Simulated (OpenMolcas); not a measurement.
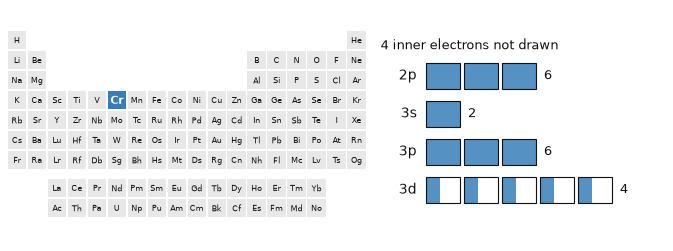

Figure 1. Left, the place of chromium in the periodic table; right, the outer shells of the leading configuration of the lowest level: a box for each of the 2l + 1 orbitals, shaded by the share of the shell that is filled, with the electron count at the right.

**Cr²⁺: multiconfigurational calculation (part 1 of 2)**

System: Cr²⁺, among 6 point charges of −2 e at 1.69 Å, tetragonal octahedron (D4h), axial distortion 1.13, whose field is part of the energies.
Method: state-averaged CASSCF, active space 4 electrons in the shell 3d, basis ANO-RCC-VDZP, DKH2 scalar Hamiltonian, spin-orbit coupling by RASSI with atomic mean-field integrals (OpenMolcas).

**The input**
```
&GATEWAY
Coord
1

Cr 0.0 0.0 0.0
Basis=ANO-RCC-VDZP
Group=XYZ
NoMove
AngMom=0.0 0.0 0.0
AMFI
XField
3 Angstrom 0
1.690000 0.000000 0.000000 -2.000000
0.000000 1.690000 0.000000 -2.000000
0.000000 0.000000 1.909700 -2.000000
&SEWARD
&RASSCF
FileOrb=start.orb
Symmetry=1
Spin=5
nActEl=4 0 0
Inactive=3 6
Ras2=5 0
CIRoot=5 5 1
SDav=5
CIMx=300
Iter=120 100
PrWF=0.3
OrbListing=Nothing
MaxOrb=0
SupSym
1
10 4 5 6 7 8 11 12 13 14 15
0
>>> COPY $Project.JobIph JOB001
&RASSCF
FileOrb=start.orb
Symmetry=1
Spin=3
nActEl=4 0 0
Inactive=3 6
Ras2=5 0
CIRoot=45 45 1
SDav=45
CIMx=300
Iter=120 100
PrWF=0.3
OrbListing=Nothing
MaxOrb=0
SupSym
1
10 4 5 6 7 8 11 12 13 14 15
0
>>> COPY $Project.JobIph JOB002
&RASSCF
FileOrb=start.orb
Symmetry=1
Spin=1
nActEl=4 0 0
Inactive=3 6
Ras2=5 0
CIRoot=50 50 1
SDav=50
CIMx=300
Iter=120 100
PrWF=0.3
OrbListing=Nothing
MaxOrb=0
SupSym
1
10 4 5 6 7 8 11 12 13 14 15
0
>>> COPY $Project.JobIph JOB003
&RASSI
NrOfJobIphs=3 5 45 50
1 2 3 4 5
1 2 3 4 5 6 7 8 9 10 11 12 13 14 15 16 17 18 19 20 21 22 23 24 25 26 27
28 29 30 31 32 33 34 35 36 37 38 39 40 41 42 43 44 45
1 2 3 4 5 6 7 8 9 10 11 12 13 14 15 16 17 18 19 20 21 22 23 24 25 26 27
28 29 30 31 32 33 34 35 36 37 38 39 40 41 42 43 44 45 46 47 48 49 50
IphNames
JOB001
JOB002
JOB003
EJob
SpinOrbit
DIPRint=1.0
SOCoupling=1000.0
Subsets=2
Property=9
'ANGMOM' 1 'ANGMOM' 2 'ANGMOM' 3 'MLTPL  1' 1 'MLTPL  1' 2 'MLTPL  1' 3
'AMFI' 1 'AMFI' 2 'AMFI' 3
SOProperty=3
'ANGMOM' 1 'ANGMOM' 2 'ANGMOM' 3
```

The file start.orb holds starting orbitals from an earlier step. A driver script formed the levels outside the program, from RASSI's spin-orbit matrix and the active-space energies, averaged over the components of each term or state.

Hardware: 1 thread of Arm Neoverse V1, 24 GiB of memory available, shared host.

Run as:
```bash
OMP_NUM_THREADS=1 MOLCAS_MEM=1689 MOLCAS_PROJECT=a pymolcas a.inp > a.log  # once for each step of the input, in one work folder
```

**The program's output (extracts)**
```
--- SEWARD ---
Basis set label: CR.ANO-RCC...5S4P2D1F.

      Electronic valence basis set:
      ------------------
      Associated Effective Charge  24.000000 au
      Associated Actual Charge     24.000000 au
      Nuclear Model: Point charge

      Shell  nPrim  nBasis  Cartesian Spherical Contaminant
         s      21       5        X
         p      15       4        X
         d      10       2                 X
         f       6       1                 X
                  Relativistic Douglas-Kroll-Hess integrals:
                    - DKH order of Hamiltonian: 2
                    - DKH order of Properties : 0
                  Atomic mean-field integrals
--- RASSCF ---
Wave function specifications:
      -----------------------------

      Number of closed shell electrons          18
      Number of electrons in active shells       4
      Max number of holes in RAS1 space          0
      Max nr of electrons in RAS3 space          0
      Number of inactive orbitals                9
      Number of active orbitals                  5
      Number of secondary orbitals              20
      Spin quantum number                      2.0
      State symmetry                             1
Orbital specifications:
      -----------------------

      Symmetry species                           1   2
                                                ag  au
      Frozen orbitals                            0   0
      Inactive orbitals                          3   6
      Active orbitals                            5   0
      RAS1 orbitals                              0   0
      RAS2 orbitals                              5   0
      RAS3 orbitals                              0   0
      Secondary orbitals                         7  13
      Deleted orbitals                           0   0
      Number of basis functions                 15  19
      Number of CSFs                             5
      Number of root(s) required                 5
      Iter CI   SX   CI       RASSCF       Energy    max ROT     max BLB   max BLB  Level Ln srch  Step   QN
          iter iter root      energy       change     param      element    value   shift minimum  type update
 Nr of preliminary CI iterations:   1
      Total energies have been shifted. Add                -1000.00 au
        1   1    7    0   -56.07304947    0.00E+00  -1.77E-01*   4  10 2 -1.81E-01*  0.00   0.00    SX    NO
        2   1    8    0   -56.11132878   -3.83E-02*  1.05E-01*   6  12 2  1.61E-01*  0.00   0.00    SX    NO
        3   1    7    0   -56.11695715   -5.63E-03* -7.61E-02    4  10 2 -1.28E-01*  0.00   0.00    SX    NO
        4   1    8    0   -56.12345404   -6.50E-03*  6.50E-02    6  12 2  1.07E-01*  0.00   0.00    SX    NO
        5   1    7    0   -56.12564945   -2.20E-03* -2.70E-02    5  11 2 -9.04E-02*  0.00   0.53    LS   YES
        6   1    6    0   -56.13425768   -8.61E-03* -4.42E-03    4  10 2 -7.83E-03*  0.00   1.13    QN   YES
        7   1    5    0   -56.13438174   -1.24E-04*  7.71E-05    6  12 2  8.02E-04*  0.00   0.97    QN   YES
        8   1    4    0   -56.13438208   -3.39E-07* -2.85E-05    3  10 1  9.19E-05   0.00   1.10    QN   YES
        9   1    3    0   -56.13438209   -7.12E-09  -5.12E-06    4  11 1  4.12E-06   0.00   1.07    QN   YES
      Convergence after  9 iterations
       10   1    3    0   -56.13438209   -6.75E-11  -5.12E-06    4  10 2 -5.12E-07   0.00   1.07    QN   YES
      Natural orbitals and occupation numbers for root  1
      sym 1:   1.000000   0.000000   1.000000   1.000000   1.000000
      Natural orbitals and occupation numbers for root  2
      sym 1:   1.000000   1.000000  -0.000000   1.000000   1.000000
      Natural orbitals and occupation numbers for root  3
      sym 1:   0.000000   1.000000   1.000000   1.000000   1.000000
::    RASSCF root number  1 Total energy:  -1056.18880960
::    RASSCF root number  2 Total energy:  -1056.15113009
::    RASSCF root number  3 Total energy:  -1056.12467088
::    RASSCF root number  4 Total energy:  -1056.10364994
::    RASSCF root number  5 Total energy:  -1056.10364994
--- RASSCF ---
Wave function specifications:
      -----------------------------

      Number of closed shell electrons          18
      Number of electrons in active shells       4
      Max number of holes in RAS1 space          0
      Max nr of electrons in RAS3 space          0
      Number of inactive orbitals                9
      Number of active orbitals                  5
      Number of secondary orbitals              20
      Spin quantum number                      1.0
      State symmetry                             1
Orbital specifications:
      -----------------------

      Symmetry species                           1   2
                                                ag  au
      Frozen orbitals                            0   0
      Inactive orbitals                          3   6
      Active orbitals                            5   0
      RAS1 orbitals                              0   0
      RAS2 orbitals                              5   0
      RAS3 orbitals                              0   0
      Secondary orbitals                         7  13
      Deleted orbitals                           0   0
      Number of basis functions                 15  19
      Number of CSFs                            45
      Number of root(s) required                45
      Iter CI   SX   CI       RASSCF       Energy    max ROT     max BLB   max BLB  Level Ln srch  Step   QN
          iter iter root      energy       change     param      element    value   shift minimum  type update
 Nr of preliminary CI iterations:   1
      Total energies have been shifted. Add                -1000.00 au
        1   1    4    0   -56.00194937    0.00E+00   1.98E-02    6  13 1 -1.67E-02*  0.00   0.00    SX    NO
        2   1    7    0   -56.00273707   -7.88E-04* -1.46E-02    4  12 2 -2.70E-02*  0.00   0.00    SX    NO
        3   1    7    0   -56.00287576   -1.39E-04*  1.39E-02    5  11 2  1.99E-02*  0.00   0.00    SX    NO
        4   1    7    0   -56.00295829   -8.25E-05* -1.22E-02    5  11 2 -1.85E-02*  0.00   0.00    SX    NO
        5   1    7    0   -56.00303462   -7.63E-05*  5.62E-03    5  11 2  1.64E-02*  0.00   0.53    LS   YES
        6   1    5    0   -56.00331727   -2.83E-04*  1.31E-04    5  11 2  3.89E-04*  0.00   1.02    QN   YES
        7   1    4    0   -56.00331742   -1.55E-07*  1.77E-06    3   9 1  5.00E-06   0.00   1.01    QN   YES
        8   1    3    0   -56.00331742   -4.57E-11  -2.49E-07    3  10 1 -1.30E-06   0.00   1.17    QN   YES
      Convergence after  8 iterations
        9   1    3    0   -56.00331742   -2.50E-12  -2.49E-07    4  12 2 -7.76E-08   0.00   1.17    QN   YES
      Natural orbitals and occupation numbers for root  1
      sym 1:   1.950440   0.024763   1.007214   0.990948   0.026635
      Natural orbitals and occupation numbers for root  2
      sym 1:   1.950440   0.026635   1.007214   0.990948   0.024763
      Natural orbitals and occupation numbers for root  3
      sym 1:   1.833979   0.008500   0.999963   0.999963   0.157595
::    RASSCF root number  1 Total energy:  -1056.13721228
::    RASSCF root number  2 Total energy:  -1056.13721228
::    RASSCF root number  3 Total energy:  -1056.12036224
::    RASSCF root number  4 Total energy:  -1056.09768895
::    RASSCF root number  5 Total energy:  -1056.09463184
::    RASSCF root number  6 Total energy:  -1056.08867151
::    RASSCF root number  7 Total energy:  -1056.08584106
::    RASSCF root number  8 Total energy:  -1056.08584106
::    RASSCF root number  9 Total energy:  -1056.07935058
::    RASSCF root number 10 Total energy:  -1056.07935058
::    RASSCF root number 11 Total energy:  -1056.07477279
::    RASSCF root number 12 Total energy:  -1056.07452189
::    RASSCF root number 13 Total energy:  -1056.05793002
::    RASSCF root number 14 Total energy:  -1056.04691083
::    RASSCF root number 15 Total energy:  -1056.04264846
::    RASSCF root number 16 Total energy:  -1056.04264846
::    RASSCF root number 17 Total energy:  -1056.04111612
::    RASSCF root number 18 Total energy:  -1056.03598176
::    RASSCF root number 19 Total energy:  -1056.03560503
::    RASSCF root number 20 Total energy:  -1056.02636483
::    RASSCF root number 21 Total energy:  -1056.02636483
::    RASSCF root number 22 Total energy:  -1056.01222880
::    RASSCF root number 23 Total energy:  -1056.01222880
::    RASSCF root number 24 Total energy:  -1056.00861938
::    RASSCF root number 25 Total energy:  -1056.00184329
::    RASSCF root number 26 Total energy:  -1055.99897782
::    RASSCF root number 27 Total energy:  -1055.99398102
::    RASSCF root number 28 Total energy:  -1055.99398102
::    RASSCF root number 29 Total energy:  -1055.99349187
::    RASSCF root number 30 Total energy:  -1055.98645242
--- RASSCF ---
Wave function specifications:
      -----------------------------

      Number of closed shell electrons          18
      Number of electrons in active shells       4
      Max number of holes in RAS1 space          0
      Max nr of electrons in RAS3 space          0
      Number of inactive orbitals                9
      Number of active orbitals                  5
      Number of secondary orbitals              20
      Spin quantum number                      0.0
      State symmetry                             1
Orbital specifications:
      -----------------------

      Symmetry species                           1   2
                                                ag  au
      Frozen orbitals                            0   0
      Inactive orbitals                          3   6
      Active orbitals                            5   0
      RAS1 orbitals                              0   0
      RAS2 orbitals                              5   0
      RAS3 orbitals                              0   0
      Secondary orbitals                         7  13
      Deleted orbitals                           0   0
      Number of basis functions                 15  19
      Number of CSFs                            50
      Number of root(s) required                50
      Iter CI   SX   CI       RASSCF       Energy    max ROT     max BLB   max BLB  Level Ln srch  Step   QN
          iter iter root      energy       change     param      element    value   shift minimum  type update
 Nr of preliminary CI iterations:   1
      Total energies have been shifted. Add                -1000.00 au
        1   1    4    0   -55.93845954    0.00E+00  -9.07E-03    5  15 1  8.48E-03*  0.00   0.00    SX    NO
        2   1    7    0   -55.93864830   -1.89E-04*  6.23E-03    4  12 2 -1.32E-02*  0.00   0.00    SX    NO
        3   1    7    0   -55.93867795   -2.96E-05*  5.98E-03    4  12 2  9.88E-03*  0.00   0.00    SX    NO
        4   1    6    0   -55.93869706   -1.91E-05*  5.36E-03    4  12 2 -9.33E-03*  0.00   0.00    SX    NO
        5   1    6    0   -55.93871402   -1.70E-05*  2.51E-03    4  12 2  8.39E-03*  0.00   0.53    LS   YES
        6   1    5    0   -55.93878933   -7.53E-05* -3.36E-05    4  12 2  8.55E-05   0.00   1.01    QN   YES
        7   1    3    0   -55.93878934   -1.20E-08*  1.30E-06    3  10 1 -5.61E-06   0.00   1.01    QN   YES
        8   1    3    0   -55.93878934   -2.98E-11   2.03E-07    3  10 1 -1.13E-06   0.00   1.19    QN   YES
      Convergence after  8 iterations
        9   1    3    0   -55.93878934   -2.27E-12   2.03E-07    3  10 1  1.03E-08   0.00   1.19    QN   YES
      Natural orbitals and occupation numbers for root  1
      sym 1:   0.340441   0.088256   1.765172   1.765172   0.040959
      Natural orbitals and occupation numbers for root  2
      sym 1:   1.010423   0.027852   1.918109   0.986299   0.057317
      Natural orbitals and occupation numbers for root  3
      sym 1:   1.918109   0.057317   1.010423   0.986299   0.027852
::    RASSCF root number  1 Total energy:  -1056.09616042
::    RASSCF root number  2 Total energy:  -1056.09374104
::    RASSCF root number  3 Total energy:  -1056.09374104
::    RASSCF root number  4 Total energy:  -1056.07828144
::    RASSCF root number  5 Total energy:  -1056.07465676
::    RASSCF root number  6 Total energy:  -1056.06040657
::    RASSCF root number  7 Total energy:  -1056.04947806
::    RASSCF root number  8 Total energy:  -1056.04947806
::    RASSCF root number  9 Total energy:  -1056.04445633
::    RASSCF root number 10 Total energy:  -1056.03909505
::    RASSCF root number 11 Total energy:  -1056.03118876
::    RASSCF root number 12 Total energy:  -1056.03118876
::    RASSCF root number 13 Total energy:  -1056.03101459
::    RASSCF root number 14 Total energy:  -1056.01486933
::    RASSCF root number 15 Total energy:  -1056.00910604
::    RASSCF root number 16 Total energy:  -1055.98899690
::    RASSCF root number 17 Total energy:  -1055.98886198
::    RASSCF root number 18 Total energy:  -1055.98139375
::    RASSCF root number 19 Total energy:  -1055.98139375
::    RASSCF root number 20 Total energy:  -1055.97544803
::    RASSCF root number 21 Total energy:  -1055.97544803
::    RASSCF root number 22 Total energy:  -1055.97205220
::    RASSCF root number 23 Total energy:  -1055.97111362
::    RASSCF root number 24 Total energy:  -1055.96271684
::    RASSCF root number 25 Total energy:  -1055.95819117
::    RASSCF root number 26 Total energy:  -1055.94821247
::    RASSCF root number 27 Total energy:  -1055.94821247
::    RASSCF root number 28 Total energy:  -1055.94506911
::    RASSCF root number 29 Total energy:  -1055.93473070
::    RASSCF root number 30 Total energy:  -1055.93147821
```

(Continued in part 2.) Outcome of the run: converged.

Time and hardware: the OpenMolcas run behind this took 26 s on one thread of Arm Neoverse V1. The machine was shared with other jobs.
